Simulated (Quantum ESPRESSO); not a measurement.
# Electron–phonon coupling in Ca

Calcium (Ca) in the cubic space group Fm3̄m, with a = 5.337 Å. Computed with LDA in Quantum ESPRESSO: phonons by linear response on 4 × 4 × 4 wavevectors, at the computed lattice constants.

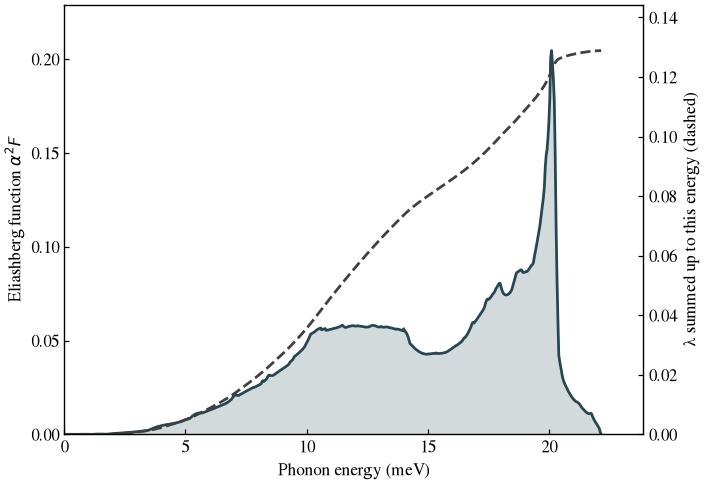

α²F counts the phonons at each energy, weighted by how strongly they scatter electrons at the Fermi level; λ is twice the integral of α²F(ω)/ω. The dashed line ends at λ = 0.13. Phonons under 12.9 meV supply half of it. The logarithmic mean of the phonon energies, weighted by the coupling, is 11.9 meV.

Measured cost of this study's runs, whether or not they are used above (LDA, Ca, 1 atom, k-mesh 12×12×12, cutoff 72 Ry, q-mesh 4×4×4), on shared hosts:

| program | run | hardware | wall time |
| --- | --- | --- | --- |
| Quantum ESPRESSO's ph.x | phonons by linear response | 4 MPI ranks of AMD EPYC 7R43 (Zen 3) | 28 min |
| Quantum ESPRESSO's matdyn.x | phonon density of states, Eliashberg function | 1 thread of AMD EPYC 7R43 (Zen 3) | 16 s |

Each time is that of one step. Some steps read the files of earlier runs, which need not all be listed here.

[This study's Quantum ESPRESSO runs used version 7.5.]
